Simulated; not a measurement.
# MgO: a strain scan

Aim: for MgO, strain the cell along the Voigt pattern (0, 0, 0, 0, 1, 0).

Method: DFT PBEsol, scalar-relativistic, plane waves, PAW.

**1. The system as given**

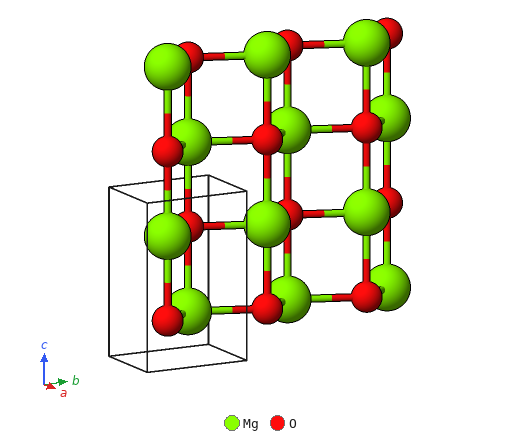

Start, viewed slightly off an axis; magnesium green, oxygen red. 1×3×2 cells are drawn.

As a file:

```xyz
4
Lattice="3.4864 0.0000 0.0000 -1.7432 3.0193 0.0000 0.0000 0.0000 4.1780" Properties=species:S:1:pos:R:3 pbc="T T T"
Mg    1.7432    1.0064    3.1335
Mg    0.0000    2.0129    1.0445
O     1.7432    1.0064    1.0445
O     0.0000    2.0129    3.1335
```

Source of the structure: the Materials Project (structure only).

**2. Probe: one point at the start**

Contents of input.yaml:

```yaml
crystal:
  lattice:
    - [3.4863778627, 0.0, 0.0]
    - [-1.7431889314, 3.0192917963, 0.0]
    - [0.0, 0.0, 4.17804122]
  atoms:
    - { symbol: Mg, position: [0.66666667, 0.33333333, 0.75] }
    - { symbol: Mg, position: [0.33333333, 0.66666667, 0.25] }
    - { symbol: O, position: [0.66666667, 0.33333333, 0.25] }
    - { symbol: O, position: [0.33333333, 0.66666667, 0.75] }
basis:
  ecutwfc: 350.0
kpoints:
  mp_grid: { grid: [6, 6, 4] }
hamiltonian:
  xc: pbesol
scf:
  occupations: { method: gaussian, width: 0.1 }
output:
  forces: true
  stress: true
  eigenvalues: true
```

The run is started by

```console
$ dft run input.yaml --threads 1 --pin off --max-ram 2560MiB --backend cpu --events-out ev --progress --plain --runs-dir out
```

Standard output, shortened:

```text
Warning: basis.ecutwfc = 350 eV is below the records' recommended 420 eV, and the density's cutoff is lower with it unless basis.ecutrho_ratio is high enough to keep the records' density cutoff: compare with a run at a higher cutoff
Warning: RAYON_NUM_THREADS=1 ignored (pool sized by the plan → 1); use --threads N
[...]
Pseudopotentials: kind: paw
Pseudopotential: Mg, paw, valence charge 10, recommended cutoff 420 eV (normal), Mg.paw
Pseudopotential: O, paw, valence charge 6, recommended cutoff 420 eV (normal), O.paw
Functional definition: PBEsol
[...]
Crystal: 4 atoms, lattice volume = 43.980 Å³
Basis set: ecut = 350 eV, 661 PW (Γ), exchange–correlation on 48×48×54 points (8 copies of the dense FFT grid, shifted against one another)
Bands: 20, of which v1, the nominal top of the filled ones, is band 16 counted from 1 (15 counted from 0)
Symmetry: 24 space group operations
Space group: P63/mmc (ITA 194), of the structure as read, at distance tolerance 3.5e-5 Å
k-points: 21 of 144
[...]
SCF iter   1: F=—  HF=-4951.326645 eV  |F-HF|=—  |Δ(HF+E_count)|=         —  Δρ=1.68e-2  dr2=8.56e-2  ethr=1.77e-3  ⟨swp⟩=5.1  Hψ=1911  notcnv=0
[...]
SCF iter   6: F=-4951.302992 eV  HF=-4951.302992 eV  |F-HF|=1.15e-8  |Δ(HF+E_count)|=   3.23e-7  Δρ=5.17e-6  dr2=1.56e-8  ethr=3.13e-10  ⟨swp⟩=5.2  Hψ=1711  notcnv=0
[...]
SCF converged after 6 iterations
Free energy (F): -4951.302992 eV
[...]
E sigma→0 (E₀):  -4951.302992 eV
Fermi energy:    7.738856 eV
[...]
--- Forces (eV/Å), atoms counted from 1 ---
  atom   1  Mg     0.00000000     0.00000000     0.00000000
  atom   2  Mg    -0.00000000    -0.00000000     0.00000000
  atom   3  O     -0.00000000     0.00000000     0.00000000
  atom   4  O      0.00000000    -0.00000000     0.00000000
[...]
--- Stress (GPa, compression-positive) ---
        1.137341      -0.000000       0.000000
       -0.000000       1.137341       0.000000
        0.000000       0.000000       1.498219
  P = ⅓ Tr σ = 1.2576 GPa (12.576 kbar)
--- Band table (eV; the first three rows and the last of 21) ---
  k-point 0: bands = ["-65.7481", "-65.7352", "-32.7304", "-32.7105", "-32.7105", "-32.6826", "-32.6826", "-32.6523", "-10.7924", "-9.3700", "2.4231", "4.3459", "4.3459", "5.2691", "5.2691", "6.0830", "9.3947", "15.4747", "18.1932", "18.5229"]
[...]
```

Run time: 1 s. Hardware: 1 thread of Intel Xeon Platinum 8259CL at 2.50GHz (Skylake/Cascade Lake), shared host; peak memory 0.34 GiB.

The cell is taken as given, not relaxed at this level.

**3. The reference: the undisturbed cell on the scan's mesh**

Contents of input.yaml:

```yaml
crystal:
  lattice:
    - [3.4863778627, 0.0, 0.0]
    - [-1.7431889314, 3.0192917963, 0.0]
    - [0.0, 0.0, 4.17804122]
  atoms:
    - { symbol: Mg, position: [0.6666666667, 0.3333333333, 0.75] }
    - { symbol: Mg, position: [0.3333333333, 0.6666666667, 0.25] }
    - { symbol: O, position: [0.6666666667, 0.3333333333, 0.25] }
    - { symbol: O, position: [0.3333333333, 0.6666666667, 0.75] }
basis:
  ecutwfc: 350.0
kpoints:
  mp_grid: { grid: [6, 6, 6] }
hamiltonian:
  xc: pbesol
scf:
  occupations: { method: gaussian, width: 0.05 }
output:
  forces: true
  stress: true
  eigenvalues: true
```

The run is started by

```console
$ dft run input.yaml --threads 1 --pin off --max-ram 2560MiB --backend cpu --events-out ev --progress --plain --runs-dir out
```

Standard output, shortened:

```text
Warning: basis.ecutwfc = 350 eV is below the records' recommended 420 eV, and the density's cutoff is lower with it unless basis.ecutrho_ratio is high enough to keep the records' density cutoff: compare with a run at a higher cutoff
Warning: RAYON_NUM_THREADS=1 ignored (pool sized by the plan → 1); use --threads N
[...]
[... 4 set-up lines as earlier in the session ...]
[...]
Crystal: 4 atoms, lattice volume = 43.980 Å³
Basis set: ecut = 350 eV, 661 PW (Γ), exchange–correlation on 48×48×54 points (8 copies of the dense FFT grid, shifted against one another)
Bands: 20, of which v1, the nominal top of the filled ones, is band 16 counted from 1 (15 counted from 0)
[... 2 set-up lines as earlier in the session ...]
k-points: 28 of 216
[...]
SCF iter   1: F=—  HF=-4951.326449 eV  |F-HF|=—  |Δ(HF+E_count)|=         —  Δρ=1.68e-2  dr2=8.58e-2  ethr=1.77e-3  ⟨swp⟩=5.5  Hψ=2588  notcnv=0
[...]
SCF iter   6: F=-4951.302800 eV  HF=-4951.302800 eV  |F-HF|=1.19e-8  |Δ(HF+E_count)|=   3.21e-7  Δρ=5.26e-6  dr2=1.61e-8  ethr=3.13e-10  ⟨swp⟩=5.2  Hψ=2254  notcnv=0
[...]
SCF converged after 6 iterations
Free energy (F): -4951.302800 eV
[...]
E sigma→0 (E₀):  -4951.302800 eV
Fermi energy:    7.738735 eV
[...]
--- Forces (eV/Å), atoms counted from 1 ---
  atom   1  Mg     0.00000000     0.00000000     0.00000000
  atom   2  Mg    -0.00000000    -0.00000000     0.00000000
  atom   3  O      0.00000000     0.00000000     0.00000000
  atom   4  O      0.00000000    -0.00000000     0.00000000
[...]
--- Stress (GPa, compression-positive) ---
        1.143854       0.000000       0.000000
        0.000000       1.143854       0.000000
        0.000000       0.000000       1.511912
  P = ⅓ Tr σ = 1.2665 GPa (12.665 kbar)
--- Band table (eV; the first three rows and the last of 28) ---
  k-point 0: bands = ["-65.7480", "-65.7351", "-32.7303", "-32.7104", "-32.7104", "-32.6825", "-32.6825", "-32.6522", "-10.7926", "-9.3702", "2.4230", "4.3457", "4.3457", "5.2689", "5.2689", "6.0828", "9.3946", "15.4747", "18.1931", "18.5229"]
[...]
```

Run time: 1.2 s. Hardware: 1 thread of Intel Xeon Platinum 8259CL at 2.50GHz (Skylake/Cascade Lake), shared host; peak memory 0.34 GiB.

Reference values: F = -4951.3028 eV; pressure 1.27 GPa; largest force 0.000 eV/Å; gap on the mesh 3.31 eV.

**4. Setting up a strain scan**

The cell is strained by ε times the Voigt pattern (0, 0, 0, 0, 1, 0) (xx, yy, zz, yz, xz, xy; engineering shear), with fractional coordinates fixed (clamped ions). The stress on the pattern is the sum of the stress components weighted by it, tension positive.

**5. ε = -0.0200**

Changes to input.yaml since step 3:

```diff
@@ -2,5 +2,5 @@
   lattice:
-    - [3.4863778627, 0.0, 0.0]
-    - [-1.7431889314, 3.0192917963, 0.0]
-    - [0.0, 0.0, 4.17804122]
+    - [3.4863778627, 0.0, -0.0348637786]
+    - [-1.7431889314, 3.0192917963, 0.0174318893]
+    - [-0.0417804122, 0.0, 4.17804122]
   atoms:
```

The run is started by

```console
$ dft run input.yaml --threads 1 --pin off --max-ram 2560MiB --backend cpu --events-out ev --progress --plain --runs-dir out
```

Standard output, shortened:

```text
Warning: basis.ecutwfc = 350 eV is below the records' recommended 420 eV, and the density's cutoff is lower with it unless basis.ecutrho_ratio is high enough to keep the records' density cutoff: compare with a run at a higher cutoff
Warning: RAYON_NUM_THREADS=1 ignored (pool sized by the plan → 1); use --threads N
[...]
[... 4 set-up lines as earlier in the session ...]
[...]
Crystal: 4 atoms, lattice volume = 43.975 Å³
Basis set: ecut = 350 eV, 661 PW (Γ), exchange–correlation on 48×48×54 points (8 copies of the dense FFT grid, shifted against one another)
Bands: 20, of which v1, the nominal top of the filled ones, is band 16 counted from 1 (15 counted from 0)
Symmetry: 4 space group operations
Space group: C2/c (ITA 15), of the structure as read, at distance tolerance 3.5e-5 Å
k-points: 68 of 216
[...]
SCF iter   1: F=—  HF=-4951.320769 eV  |F-HF|=—  |Δ(HF+E_count)|=         —  Δρ=1.68e-2  dr2=8.58e-2  ethr=1.77e-3  ⟨swp⟩=5.6  Hψ=6326  notcnv=0
[...]
SCF iter   6: F=-4951.297107 eV  HF=-4951.297107 eV  |F-HF|=4.90e-10  |Δ(HF+E_count)|=   1.60e-7  Δρ=1.63e-6  dr2=5.26e-10  ethr=3.13e-10  ⟨swp⟩=5.0  Hψ=5994  notcnv=0
[...]
SCF converged after 6 iterations
Free energy (F): -4951.297107 eV
[...]
E sigma→0 (E₀):  -4951.297107 eV
Fermi energy:    7.742011 eV
[...]
--- Forces (eV/Å), atoms counted from 1 ---
  atom   1  Mg     0.00000000    -0.00346513    -0.00000000
  atom   2  Mg    -0.00000000     0.00346513     0.00000000
  atom   3  O      0.00000000    -0.00300540    -0.00000000
  atom   4  O     -0.00000000     0.00300540     0.00000000
[...]
--- Stress (GPa, compression-positive) ---
        1.141677      -0.000000       2.297265
       -0.000000       1.155536       0.000000
        2.297265       0.000000       1.550842
  P = ⅓ Tr σ = 1.2827 GPa (12.827 kbar)
--- Band table (eV; the first three rows and the last of 68) ---
  k-point 0: bands = ["-65.7483", "-65.7354", "-32.7331", "-32.7106", "-32.7083", "-32.6830", "-32.6827", "-32.6521", "-10.7911", "-9.3672", "2.4237", "4.3489", "4.3496", "5.2665", "5.2714", "6.0902", "9.3938", "15.4761", "18.1834", "18.5215"]
[...]
```

Wall time 2.3 s (1 thread of Intel Xeon Platinum 8259CL at 2.50GHz (Skylake/Cascade Lake), shared host); peak memory 0.37 GiB.

**6. Point ε = 0.0150**

Changes to input.yaml since step 5:

```diff
@@ -2,5 +2,5 @@
   lattice:
-    - [3.4863778627, 0.0, -0.0348637786]
-    - [-1.7431889314, 3.0192917963, 0.0174318893]
-    - [-0.0417804122, 0.0, 4.17804122]
+    - [3.4863778627, 0.0, 0.026147834]
+    - [-1.7431889314, 3.0192917963, -0.013073917]
+    - [0.0313353092, 0.0, 4.17804122]
   atoms:
```

The run is started by

```console
$ dft run input.yaml --threads 1 --pin off --max-ram 2560MiB --backend cpu --events-out ev --progress --plain --runs-dir out
```

Standard output, shortened:

```text
Warning: basis.ecutwfc = 350 eV is below the records' recommended 420 eV, and the density's cutoff is lower with it unless basis.ecutrho_ratio is high enough to keep the records' density cutoff: compare with a run at a higher cutoff
Warning: RAYON_NUM_THREADS=1 ignored (pool sized by the plan → 1); use --threads N
[...]
[... 4 set-up lines as earlier in the session ...]
[...]
Crystal: 4 atoms, lattice volume = 43.977 Å³
Basis set: ecut = 350 eV, 665 PW (Γ), exchange–correlation on 48×48×54 points (8 copies of the dense FFT grid, shifted against one another)
Bands: 20, of which v1, the nominal top of the filled ones, is band 16 counted from 1 (15 counted from 0)
[... 2 set-up lines as earlier in the session ...]
k-points: 68 of 216
[...]
SCF iter   1: F=—  HF=-4951.323416 eV  |F-HF|=—  |Δ(HF+E_count)|=         —  Δρ=1.68e-2  dr2=8.57e-2  ethr=1.77e-3  ⟨swp⟩=5.5  Hψ=6301  notcnv=0
[...]
SCF iter   6: F=-4951.299775 eV  HF=-4951.299775 eV  |F-HF|=1.16e-8  |Δ(HF+E_count)|=   3.22e-7  Δρ=5.22e-6  dr2=1.58e-8  ethr=3.13e-10  ⟨swp⟩=5.3  Hψ=5441  notcnv=0
[...]
SCF converged after 6 iterations
Free energy (F): -4951.299775 eV
[...]
E sigma→0 (E₀):  -4951.299775 eV
Fermi energy:    7.740398 eV
[...]
--- Forces (eV/Å), atoms counted from 1 ---
  atom   1  Mg     0.00000000    -0.00200186    -0.00000000
  atom   2  Mg    -0.00000000     0.00200186     0.00000000
  atom   3  O      0.00000000    -0.00171942    -0.00000000
  atom   4  O     -0.00000000     0.00171942     0.00000000
[...]
--- Stress (GPa, compression-positive) ---
        1.140915      -0.000000      -1.722032
       -0.000000       1.149800      -0.000000
       -1.722032      -0.000000       1.535730
  P = ⅓ Tr σ = 1.2755 GPa (12.755 kbar)
--- Band table (eV; the first three rows and the last of 68) ---
  k-point 0: bands = ["-65.7481", "-65.7352", "-32.7319", "-32.7105", "-32.7091", "-32.6827", "-32.6825", "-32.6521", "-10.7917", "-9.3685", "2.4227", "4.3458", "4.3473", "5.2674", "5.2699", "6.0865", "9.3943", "15.4755", "18.1867", "18.5219"]
[...]
```

It took 2.4 s on 1 thread of Intel Xeon Platinum 8259CL at 2.50GHz (Skylake/Cascade Lake), shared host; peak memory 0.38 GiB.

**7. Point ε = -0.0100**

Changes to input.yaml since step 6:

```diff
@@ -2,5 +2,5 @@
   lattice:
-    - [3.4863778627, 0.0, 0.026147834]
-    - [-1.7431889314, 3.0192917963, -0.013073917]
-    - [0.0313353092, 0.0, 4.17804122]
+    - [3.4863778627, 0.0, -0.0174318893]
+    - [-1.7431889314, 3.0192917963, 0.0087159447]
+    - [-0.0208902061, 0.0, 4.17804122]
   atoms:
```

The run is started by

```console
$ dft run input.yaml --threads 1 --pin off --max-ram 2560MiB --backend cpu --events-out ev --progress --plain --runs-dir out
```

Standard output, shortened:

```text
[...]
SCF converged after 6 iterations
Free energy (F): -4951.301131 eV
[...]
E sigma→0 (E₀):  -4951.301131 eV
Fermi energy:    7.739214 eV
[...]
--- Forces (eV/Å), atoms counted from 1 ---
  atom   1  Mg     0.00000000    -0.00091030    -0.00000000
  atom   2  Mg    -0.00000000     0.00091030     0.00000000
  atom   3  O      0.00000000    -0.00091685    -0.00000000
  atom   4  O     -0.00000000     0.00091685     0.00000000
[...]
--- Stress (GPa, compression-positive) ---
        1.141188      -0.000000       1.148528
       -0.000000       1.144846       0.000000
        1.148528       0.000000       1.522287
  P = ⅓ Tr σ = 1.2694 GPa (12.694 kbar)
--- Band table (eV; the first three rows and the last of 68) ---
  k-point 0: bands = ["-65.7481", "-65.7352", "-32.7311", "-32.7105", "-32.7098", "-32.6826", "-32.6825", "-32.6522", "-10.7922", "-9.3695", "2.4220", "4.3451", "4.3468", "5.2685", "5.2692", "6.0840", "9.3945", "15.4750", "18.1891", "18.5224"]
[...]
```

It took 2.3 s on 1 thread of Intel Xeon Platinum 8259CL at 2.50GHz (Skylake/Cascade Lake), shared host; peak memory 0.37 GiB.

**8. ε = 0.0050**

Changes to input.yaml since step 7:

```diff
@@ -2,5 +2,5 @@
   lattice:
-    - [3.4863778627, 0.0, -0.0174318893]
-    - [-1.7431889314, 3.0192917963, 0.0087159447]
-    - [-0.0208902061, 0.0, 4.17804122]
+    - [3.4863778627, 0.0, 0.0087159447]
+    - [-1.7431889314, 3.0192917963, -0.0043579723]
+    - [0.010445103, 0.0, 4.17804122]
   atoms:
```

The run is started by

```console
$ dft run input.yaml --threads 1 --pin off --max-ram 2560MiB --backend cpu --events-out ev --progress --plain --runs-dir out
```

Standard output, shortened:

```text
Warning: basis.ecutwfc = 350 eV is below the records' recommended 420 eV, and the density's cutoff is lower with it unless basis.ecutrho_ratio is high enough to keep the records' density cutoff: compare with a run at a higher cutoff
Warning: RAYON_NUM_THREADS=1 ignored (pool sized by the plan → 1); use --threads N
[...]
[... 4 set-up lines as earlier in the session ...]
[...]
Crystal: 4 atoms, lattice volume = 43.979 Å³
Basis set: ecut = 350 eV, 661 PW (Γ), exchange–correlation on 48×48×54 points (8 copies of the dense FFT grid, shifted against one another)
Bands: 20, of which v1, the nominal top of the filled ones, is band 16 counted from 1 (15 counted from 0)
[... 2 set-up lines as earlier in the session ...]
k-points: 68 of 216
[...]
SCF iter   1: F=—  HF=-4951.325899 eV  |F-HF|=—  |Δ(HF+E_count)|=         —  Δρ=1.68e-2  dr2=8.57e-2  ethr=1.77e-3  ⟨swp⟩=5.5  Hψ=6277  notcnv=0
[...]
SCF iter   6: F=-4951.302275 eV  HF=-4951.302275 eV  |F-HF|=1.17e-8  |Δ(HF+E_count)|=   3.21e-7  Δρ=5.24e-6  dr2=1.59e-8  ethr=3.13e-10  ⟨swp⟩=5.4  Hψ=5438  notcnv=0
[...]
SCF converged after 6 iterations
Free energy (F): -4951.302275 eV
[...]
E sigma→0 (E₀):  -4951.302275 eV
Fermi energy:    7.738936 eV
[...]
--- Forces (eV/Å), atoms counted from 1 ---
  atom   1  Mg     0.00000000    -0.00026214    -0.00000000
  atom   2  Mg    -0.00000000     0.00026214     0.00000000
  atom   3  O      0.00000000    -0.00014525    -0.00000000
  atom   4  O     -0.00000000     0.00014525     0.00000000
[...]
--- Stress (GPa, compression-positive) ---
        1.141688       0.000000      -0.574363
        0.000000       1.144275      -0.000000
       -0.574363      -0.000000       1.512936
  P = ⅓ Tr σ = 1.2663 GPa (12.663 kbar)
--- Band table (eV; the first three rows and the last of 68) ---
  k-point 0: bands = ["-65.7480", "-65.7352", "-32.7305", "-32.7104", "-32.7102", "-32.6825", "-32.6825", "-32.6522", "-10.7925", "-9.3701", "2.4231", "4.3459", "4.3459", "5.2688", "5.2691", "6.0833", "9.3946", "15.4748", "18.1926", "18.5228"]
[...]
```

Run time: 2.2 s. Hardware: 1 thread of Intel Xeon Platinum 8259CL at 2.50GHz (Skylake/Cascade Lake), shared host; peak memory 0.36 GiB.

**9. At ε = 0.0175**

Changes to input.yaml since step 8:

```diff
@@ -2,5 +2,5 @@
   lattice:
-    - [3.4863778627, 0.0, 0.0087159447]
-    - [-1.7431889314, 3.0192917963, -0.0043579723]
-    - [0.010445103, 0.0, 4.17804122]
+    - [3.4863778627, 0.0, 0.0305058063]
+    - [-1.7431889314, 3.0192917963, -0.0152529031]
+    - [0.0365578607, 0.0, 4.17804122]
   atoms:
```

The run is started by

```console
$ dft run input.yaml --threads 1 --pin off --max-ram 2560MiB --backend cpu --events-out ev --progress --plain --runs-dir out
```

Standard output, shortened:

```text
[...]
SCF converged after 6 iterations
Free energy (F): -4951.298511 eV
[...]
E sigma→0 (E₀):  -4951.298511 eV
Fermi energy:    7.741238 eV
[...]
--- Forces (eV/Å), atoms counted from 1 ---
  atom   1  Mg     0.00000000    -0.00268890    -0.00000000
  atom   2  Mg    -0.00000000     0.00268890     0.00000000
  atom   3  O      0.00000000    -0.00234933    -0.00000000
  atom   4  O     -0.00000000     0.00234933     0.00000000
[...]
--- Stress (GPa, compression-positive) ---
        1.141719       0.000000      -2.010809
        0.000000       1.152190      -0.000000
       -2.010809      -0.000000       1.543376
  P = ⅓ Tr σ = 1.2791 GPa (12.791 kbar)
--- Band table (eV; the first three rows and the last of 68) ---
  k-point 0: bands = ["-65.7481", "-65.7352", "-32.7324", "-32.7105", "-32.7086", "-32.6828", "-32.6826", "-32.6521", "-10.7914", "-9.3679", "2.4233", "4.3485", "4.3492", "5.2673", "5.2709", "6.0884", "9.3941", "15.4759", "18.1854", "18.5219"]
[...]
```

Run time: 2.4 s. Hardware: 1 thread of Intel Xeon Platinum 8259CL at 2.50GHz (Skylake/Cascade Lake), shared host; peak memory 0.37 GiB.

**10. ε = 0.0125**

Changes to input.yaml since step 9:

```diff
@@ -2,5 +2,5 @@
   lattice:
-    - [3.4863778627, 0.0, 0.0305058063]
-    - [-1.7431889314, 3.0192917963, -0.0152529031]
-    - [0.0365578607, 0.0, 4.17804122]
+    - [3.4863778627, 0.0, 0.0217898616]
+    - [-1.7431889314, 3.0192917963, -0.0108949308]
+    - [0.0261127576, 0.0, 4.17804122]
   atoms:
```

The run is started by

```console
$ dft run input.yaml --threads 1 --pin off --max-ram 2560MiB --backend cpu --events-out ev --progress --plain --runs-dir out
```

Standard output, shortened:

```text
[...]
SCF converged after 6 iterations
Free energy (F): -4951.300806 eV
[...]
E sigma→0 (E₀):  -4951.300806 eV
Fermi energy:    7.739763 eV
[...]
--- Forces (eV/Å), atoms counted from 1 ---
  atom   1  Mg     0.00000000    -0.00141146     0.00000000
  atom   2  Mg    -0.00000000     0.00141146    -0.00000000
  atom   3  O      0.00000000    -0.00120193     0.00000000
  atom   4  O     -0.00000000     0.00120193     0.00000000
[...]
--- Stress (GPa, compression-positive) ---
        1.141430      -0.000000      -1.434933
       -0.000000       1.147015      -0.000000
       -1.434933      -0.000000       1.528555
  P = ⅓ Tr σ = 1.2723 GPa (12.723 kbar)
--- Band table (eV; the first three rows and the last of 68) ---
  k-point 0: bands = ["-65.7481", "-65.7352", "-32.7314", "-32.7104", "-32.7094", "-32.6827", "-32.6825", "-32.6521", "-10.7919", "-9.3690", "2.4223", "4.3455", "4.3470", "5.2680", "5.2695", "6.0851", "9.3944", "15.4752", "18.1880", "18.5222"]
[...]
```

Run time: 2.3 s. Hardware: 1 thread of Intel Xeon Platinum 8259CL at 2.50GHz (Skylake/Cascade Lake), shared host; peak memory 0.37 GiB.

(Part 1 of 2 ends here.)
